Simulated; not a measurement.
# AgAu: energies, forces and stress near the listed structure

Aim: see how energy, forces, stress and gap of AgAu answer to random distortions, swapped elements. Nothing is relaxed unless a step says so.

Computed with an electronic-structure code (DFT PBEsol, scalar-relativistic, plane waves, PAW, unless a step's input says otherwise).

### 1 The structure to begin with

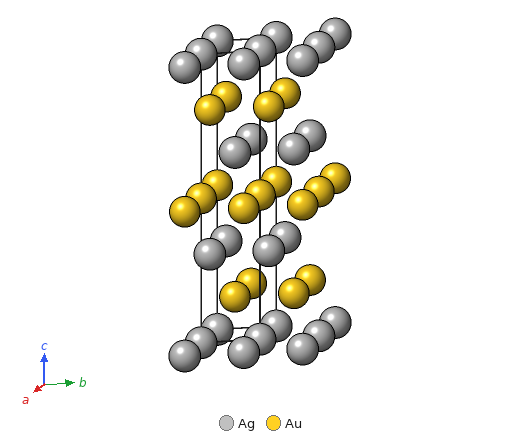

The starting structure, seen slightly off an axis (silver light grey, gold amber). 2×2×1 cells are drawn. Atoms on the faces are drawn again on the opposite ones. The cell drawn here is the conventional one.

Coordinates:

```cif
data_structure
_symmetry_space_group_name_H-M 'R-3m:H'
_symmetry_Int_Tables_number 166
_cell_length_a 2.9152
_cell_length_b 2.9152
_cell_length_c 14.1919
_cell_angle_alpha 90.000
_cell_angle_beta 90.000
_cell_angle_gamma 120.000
_cell_volume 104.45
loop_
_atom_site_label
_atom_site_type_symbol
_atom_site_symmetry_multiplicity
_atom_site_Wyckoff_symbol
_atom_site_fract_x
_atom_site_fract_y
_atom_site_fract_z
_atom_site_occupancy
Ag1 Ag 3 a 0.00000 0.00000 0.00000 1
Au1 Au 3 b 0.66667 0.33333 0.83333 1
```

The structure comes from the Materials Project (structure only).

### 2 Random moves and strain, cell strained

Against the listed cell: strain xx, yy, zz, yz, xz, xy = -0.3, -0.9, -1.2, +0.2, -0.1, -0.5 %; atoms moved by 0.10 Å root mean square, at most 0.10 Å.

input.yaml

```yaml
crystal:
  lattice:
    - [1.4455427839, 0.8353474362, 4.6762483172]
    - [-1.4603918432, 0.8499233149, 4.6782306367]
    - [0.0051985515, -1.6580222586, 4.6723922138]
  atoms:
    - { symbol: Ag, position: [0.0016301669, 0.0347739664, -0.0328591592] }
    - { symbol: Au, position: [0.4983698331, 0.4652260336, 0.5328591592] }
basis:
  ecutwfc: 420
kpoints:
  mp_grid: { grid: [14, 14, 14] }
hamiltonian:
  xc: pbesol
scf:
  occupations: { method: gaussian, width: 0.1 }
output:
  forces: true
  stress: true
  eigenvalues: true
  populations: true
```

The run is started by

```bash
dft run input.yaml --threads 1 --pin off --max-ram 1331MiB --backend cpu --events-out ev --progress --plain --runs-dir out
```

Log, cut to the lines that bear on the results:

```text
Warning: RAYON_NUM_THREADS=1 ignored (pool sized by the plan → 1); use --threads N
[...]
Pseudopotentials: kind: paw
Pseudopotential: Ag, paw, valence charge 19, recommended cutoff 420 eV (normal), Ag.paw
Pseudopotential: Au, paw, valence charge 19, recommended cutoff 420 eV (normal), Au.paw
Functional definition: PBEsol
[...]
Crystal: 2 atoms, lattice volume = 33.976 Å³
Basis set: ecut = 420 eV, 665 PW (Γ), FFT grids on a1−a3, a2−a3, a3, exchange–correlation on 40×40×72 points (8 copies of the dense FFT grid, shifted against one another)
Bands: 23, of which v1, the nominal top of the filled ones, is band 19 counted from 1 (18 counted from 0)
Symmetry: 1 space group operations
Space group: P1 (ITA 1), of the structure as read, at distance tolerance 3.2e-5 Å
k-points: 1376 of 2744 (time reversal used)
[...]
SCF iter   1: F=—  HF=-20529.406364 eV  |F-HF|=—  |Δ(HF+E_count)|=         —  Δρ=8.81e-3  dr2=2.52e-2  ethr=1.77e-3  ⟨swp⟩=4.5  Hψ=116496  notcnv=0
[...]
SCF iter   6: F=-20529.400051 eV  HF=-20529.400051 eV  |F-HF|=2.32e-8  |Δ(HF+E_count)|=   9.28e-8  Δρ=1.29e-5  dr2=5.46e-8  ethr=2.63e-10  ⟨swp⟩=4.7  Hψ=109608  notcnv=0
[...]
SCF converged after 6 iterations
Free energy (F): -20529.400051 eV
[...]
E sigma→0 (E₀):  -20529.398729 eV
Entropy (-TS):   -0.002645 eV (-1.322 meV/atom)
Fermi energy:    18.869495 eV
[...]
--- Forces (eV/Å), atoms counted from 1 ---
  atom   1  Ag     0.13092395    -0.23830254    -0.26342961
  atom   2  Au    -0.13092490     0.23830433     0.26342019
[...]
--- Stress (GPa, compression-positive) ---
       -1.883412       0.455997       0.252250
        0.455997      -1.249732       0.635133
        0.252250       0.635133       0.432109
  P = ⅓ Tr σ = -0.9003 GPa (-9.003 kbar)
--- Band table (eV; the first three rows and the last of 1376) ---
  k-point 0: bands = ["-86.5934", "-72.9669", "-38.0208", "-37.9058", "-37.9031", "-36.4624", "-36.4120", "-36.4115", "9.8161", "12.1721", "14.0455", "14.1322", "14.1424", "14.1698", "14.2484", "15.3685", "15.4254", "16.4685", "16.5418", "18.2212", "22.4668", "33.2542", "34.1978"]
[...]
--- Löwdin populations: 2 sites ---
  site symbol       q [e]
     0     Ag     18.8178
     1     Au     18.8773
  spilling = 0.008024 (of n_electrons = 38.000000)
```

Wall time 3.1 min (1 thread of an x86-64 CPU, shared host); peak memory 1.1 GiB.

Per atom:

```
atom  Löwdin electrons
 Ag1             18.82
 Au2             18.88
```

The Löwdin counts miss 0.30 of the 38 electrons, which the atomic orbitals do not span, so they are no charges.

### 3 Substitution of an element, cell strained: Au → W, first probe

Against the listed cell: W takes all sites of Au, and lengths are scaled by 1.056 as a first guess of the size; strain xx, yy, zz, yz, xz, xy = -0.5, -0.5, -3.5, +0.0, +0.0, +0.0 %.

input.yaml

```yaml
crystal:
  lattice:
    - [1.5310609604, 0.8839584576, 4.819301979]
    - [-1.5310609604, 0.8839584576, 4.819301979]
    - [0.0, -1.7679169153, 4.819301979]
  atoms:
    - { symbol: Ag, position: [0.0, 0.0, 0.0] }
    - { symbol: W, position: [0.5, 0.5, 0.5] }
basis:
  ecutwfc: 420
kpoints:
  mp_grid: { grid: [9, 9, 9] }
hamiltonian:
  xc: pbesol
scf:
  occupations: { method: gaussian, width: 0.1 }
output:
  forces: true
  stress: true
  eigenvalues: true
```

The run is started by

```bash
dft run input.yaml --threads 1 --pin off --max-ram 1331MiB --backend cpu --events-out ev --progress --plain --runs-dir out
```

Log, cut to the lines that bear on the results:

```text
[...]
SCF converged after 6 iterations
Free energy (F): -17776.637097 eV
[...]
E sigma→0 (E₀):  -17776.632971 eV
Entropy (-TS):   -0.008252 eV (-4.126 meV/atom)
Fermi energy:    15.820795 eV
[...]
--- Forces (eV/Å), atoms counted from 1 ---
  atom   1  Ag    -0.00000000     0.00000000     0.00000000
  atom   2  W      0.00000000    -0.00000000    -0.00000000
[...]
--- Stress (GPa, compression-positive) ---
      -34.979696       0.000000      -0.000000
        0.000000     -34.979696      -0.000000
       -0.000000      -0.000000     -13.840475
  P = ⅓ Tr σ = -27.9333 GPa (-279.333 kbar)
--- Band table (eV; the first three rows and the last of 85) ---
  k-point 0: bands = ["-76.0647", "-58.3873", "-39.5942", "-39.4836", "-39.4836", "-22.6786", "-22.2178", "-22.2178", "8.1696", "10.2720", "11.3908", "11.3908", "11.8960", "11.8960", "13.3762", "15.9220", "15.9220", "15.9472", "17.9794", "17.9794", "21.7212"]
[...]
```

Wall time 7.9 s (1 thread of an x86-64 CPU, shared host); peak memory 0.38 GiB.

### 4 One element swapped, cell strained: Au → W

Changes to input.yaml since step 3:

```diff
@@ -11,3 +11,3 @@
 kpoints:
-  mp_grid: { grid: [9, 9, 9] }
+  mp_grid: { grid: [18, 18, 18] }
 hamiltonian:
@@ -20 +20,5 @@
   eigenvalues: true
+  write_density: true
+  write_potential: true
+  elf: true
+  volumetric_format: npy
```

The run is started by

```bash
dft run input.yaml --threads 1 --pin off --max-ram 1331MiB --backend cpu --events-out ev --progress --plain --runs-dir out
```

Log:

```text
Warning: RAYON_NUM_THREADS=1 ignored (pool sized by the plan → 1); use --threads N
basis.fft_grid_basis auto: the FFT boxes are laid along the combinations [[1, -1, 0], [0, 1, 0], [0, -1, 1]] of the cell's own vectors, 3.062, 5.133 and 3.062 Å long. The dense box has 24×36×24 points. Along the cell's own vectors, as sized, it would have 36×36×36, 2.25 times as many. Of the 12 symmetry operations that the crystal satisfies within crystal.symmetry.tolerance (time reversal apart; of a slab, those that keep its plane) the dense box along the cell's own vectors carries 12, and the one as laid loses 8 of those. basis.fft_grid_basis: typed keeps the cell's own vectors: state it where this run's energies or levels are differenced outside the engine with another run's, or held beside a run that keeps those vectors. Those combinations have planes normal to reciprocal vector 3, as the cell's own vectors have. Each planar average written beside output.write_density, output.write_potential has a row for each plane of the box: 24. The volumetric files lie along those combinations, not along the cell's own vectors: a cube or XSF file states them, and fields.json those of NumPy files.
Engine: dft, x86_64-unknown-linux-gnu
[... 2 set-up lines as earlier in the session ...]
Pseudopotential: W, paw, valence charge 14, recommended cutoff 420 eV (normal), W.paw
[... 1 set-up line as earlier in the session ...]
  exchange = pbesol_x
  correlation = pbesol_c
Crystal: 2 atoms, lattice volume = 39.134 Å³
Basis set: ecut = 420 eV, 773 PW (Γ), FFT grids on a1−a2, a2, −a2+a3, exchange–correlation on 48×72×48 points (8 copies of the dense FFT grid, shifted against one another)
Bands: 21, of which v1, the nominal top of the filled ones, is band 17 counted from 1 (16 counted from 0)
Symmetry: 12 space group operations
Space group: R-3m (ITA 166), of the structure as read, at distance tolerance 3.4e-5 Å
k-points: 580 of 5832
Non-local potential: Ag, projectors of the file, l = 0: 3, l = 1: 2, l = 2: 2, l = 3: 1
Non-local potential: W, projectors of the file, l = 0: 3, l = 1: 2, l = 2: 2, l = 3: 1
PAW form: soft (Blöchl's): semilocal exchange-correlation on the pseudo side does not see the compensation charge
PAW frozen core: Ag, regenerated for the run's functional, and the local potential with it (the file was generated under x = pbe(κ = 0.804, μ = 0.2195149727645171), c = pbe(β = 0.06672455060314922))
PAW frozen core: W, regenerated for the run's functional, and the local potential with it (the file was generated under x = pbe(κ = 0.804, μ = 0.2195149727645171), c = pbe(β = 0.06672455060314922))
PAW one-centre angular grid: Ag, 590 points (default); XC on 64 Gauss nodes
PAW one-centre angular grid: W, 590 points (default); XC on 64 Gauss nodes
Initial density: superposition of atomic densities (neutral atoms: chi_scale 0, normalization atom), corrected by the library's trained network
Initial wavefunctions: pseudopotential atomic-orbital guess
Functional: x = pbesol(κ = 0.804, μ = 0.12345679012345678), c = pbesol(β = 0.046)
SCF iter   1: F=—  HF=-17776.638816 eV  |F-HF|=—  |Δ(HF+E_count)|=         —  Δρ=1.05e-2  dr2=4.60e-2  ethr=1.77e-3  ⟨swp⟩=4.4  Hψ=45977  notcnv=0
preconditioner: auto → Kerker (q_TF=auto, 2.652 Å⁻¹)  [metal: Δε(μ)=0.002 eV  Ē_g=6.680 eV  σ=0.100 eV  W_gap=0.01  n_scr=16 (ndim 8)  ℏωp=24.5 eV  f_vac=0.000  D(μ)=1.82/eV (n_scr^D=16)]
SCF iter   2: F=—  HF=-17776.630761 eV  |F-HF|=—  |Δ(HF+E_count)|=   8.06e-3  Δρ=3.52e-3  dr2=2.23e-3  ethr=1.39e-4  ⟨swp⟩=2.3  Hψ=22192  notcnv=0
SCF iter   3: F=—  HF=-17776.630450 eV  |F-HF|=—  |Δ(HF+E_count)|=   3.10e-4  Δρ=1.84e-3  dr2=6.33e-4  ethr=6.75e-6  ⟨swp⟩=1.0  Hψ=12076  notcnv=0
SCF iter   4: F=—  HF=-17776.630381 eV  |F-HF|=—  |Δ(HF+E_count)|=   6.93e-5  Δρ=2.33e-4  dr2=1.65e-5  ethr=1.92e-6  ⟨swp⟩=2.1  Hψ=21712  notcnv=0
SCF iter   5: F=—  HF=-17776.630376 eV  |F-HF|=—  |Δ(HF+E_count)|=   5.06e-6  Δρ=4.32e-5  dr2=6.07e-7  ethr=5.00e-8  ⟨swp⟩=2.0  Hψ=21699  notcnv=0
SCF iter   6: F=-17776.630376 eV  HF=-17776.630376 eV  |F-HF|=2.78e-8  |Δ(HF+E_count)|=   4.43e-8  Δρ=7.95e-6  dr2=3.42e-8  ethr=3.03e-10  ⟨swp⟩=9.8  Hψ=81122  notcnv=0
SCF 1 converged in 6 iterations: F = -17776.630376 eV  dr2 = 3.42e-8
SCF converged after 6 iterations
Free energy (F): -17776.630376 eV
Harris-Foulkes:  -17776.630376 eV  (|F-HF|=2.78e-8)
Internal energy: -17776.621030 eV  (E = F + TS)
E sigma→0 (E₀):  -17776.625703 eV
Entropy (-TS):   -0.009346 eV (-4.673 meV/atom)
Fermi energy:    15.823046 eV
--- Per-component energies (eV) ---
  E_band       = -431.389072
  E_kinetic    = 964.733295
  E_local      = -3268.676694  (includes V_loc(G=0)·N_el)
  E_nonlocal   = 85.187291
  E_hartree    = 1394.531664
  E_xc         = -443.730459
  E_vxc        = -466.278683  (∫ρ·V_xc dr)
  E_paw        = -12268.665041  (= ΣΔE_a)
  E_vpaw       = -535.407792  (= ΣTr[D̂ρ^β])
  E_aug_tail   = 0.000224  (compensation charges beyond the density's cutoff)
  E_ewald      = -4240.545842
  E_core_change = 0.544531  (= ΣΔE_core)
  E_smearing   = -0.009346  (= −TS)
  E_closure    = 0.000000  (closes the sum)
  Σ components = -17776.630376   (vs F -17776.630376, Δ=0.00e0)
--- Forces (eV/Å), atoms counted from 1 ---
  atom   1  Ag    -0.00000000    -0.00000000     0.00000000
  atom   2  W      0.00000000     0.00000000    -0.00000000
  max |Σ_I F_I| component: 3.50e-29 eV/Å
--- Stress (GPa, compression-positive) ---
      -35.084658       0.000000      -0.000000
        0.000000     -35.084658      -0.000000
       -0.000000      -0.000000     -13.378673
  P = ⅓ Tr σ = -27.8493 GPa (-278.493 kbar)
--- Band table (eV; the first three rows and the last of 580) ---
  k-point 0: bands = ["-76.0749", "-58.3766", "-39.6042", "-39.4943", "-39.4943", "-22.6708", "-22.2055", "-22.2055", "8.1716", "10.2647", "11.3796", "11.3796", "11.8865", "11.8865", "13.3830", "15.9371", "15.9371", "15.9448", "17.9854", "17.9854", "21.7204"]
  k-point 1: bands = ["-76.0748", "-58.3758", "-39.6040", "-39.4961", "-39.4947", "-22.6692", "-22.2183", "-22.2086", "8.2604", "10.3125", "11.3605", "11.4121", "11.8432", "11.8860", "13.4295", "15.7274", "15.9189", "16.0137", "17.9467", "18.2024", "21.7217"]
  k-point 2: bands = ["-76.0744", "-58.3736", "-39.6033", "-39.5014", "-39.4961", "-22.6646", "-22.2550", "-22.2174", "8.5211", "10.4457", "11.3113", "11.5062", "11.7238", "11.8853", "13.5607", "15.3690", "15.7287", "16.2411", "17.8358", "18.7052", "21.7492"]
  k-point 579: bands = ["-76.0749", "-58.3766", "-39.6037", "-39.4943", "-39.4943", "-22.6747", "-22.2057", "-22.2057", "9.6747", "10.1094", "11.4462", "11.4462", "11.5208", "12.0370", "12.0370", "14.5132", "15.7091", "15.7091", "17.6445", "17.6445", "26.6245"]
```

It took 68 s on 1 thread of an x86-64 CPU, shared host; peak memory 0.62 GiB.

The maps below are laid out on this run's own conventional cell (a, b, c = 3.062, 3.062, 14.458 Å).

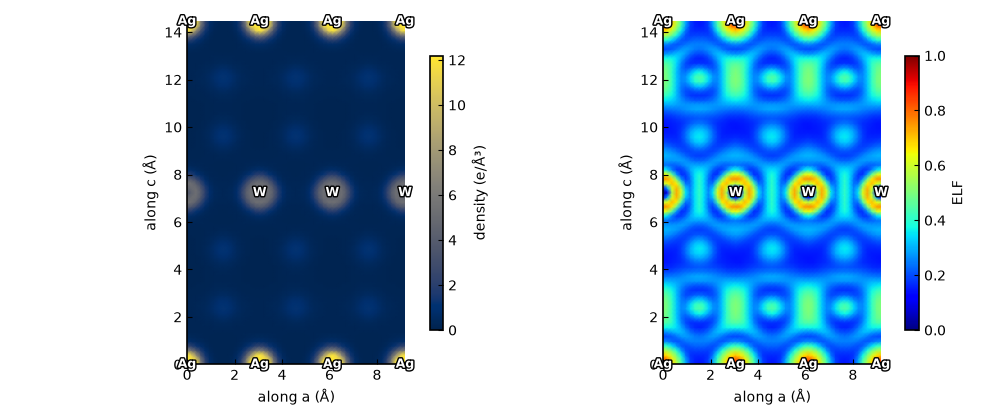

Density (left) and ELF (right) in a lattice plane of the grid's cell (edges 3.06 and 14.46 Å, at 0.000 of the third edge), which holds Ag and W. Only atoms in the plane are labelled; the density scale stops at 12.19 e/Å³. Both are smooth fields of the valence electrons: close to the nuclei they are not physical.

The highest ELF values outside the cores: 0.51 between the atoms, 1.8 Å from W.

### 5 All points side by side

```
step                                        case  energy (meV/atom)  pressure (GPa)  largest force (eV/Å)  gap on the mesh (eV)
   2      random moves and strain, cell strained               +0.0            -0.9                  0.38                  0.00
   4  one element swapped, cell strained: Au → W                n/a           -27.8                  0.00                  0.00
```

Energies are counted from step 2, with the smearing taken to zero. Other atoms or functionals have another zero of energy (n/a). A gap of 0.00 means none on the mesh at this level.

Spin-orbit coupling is left out for Au, W.
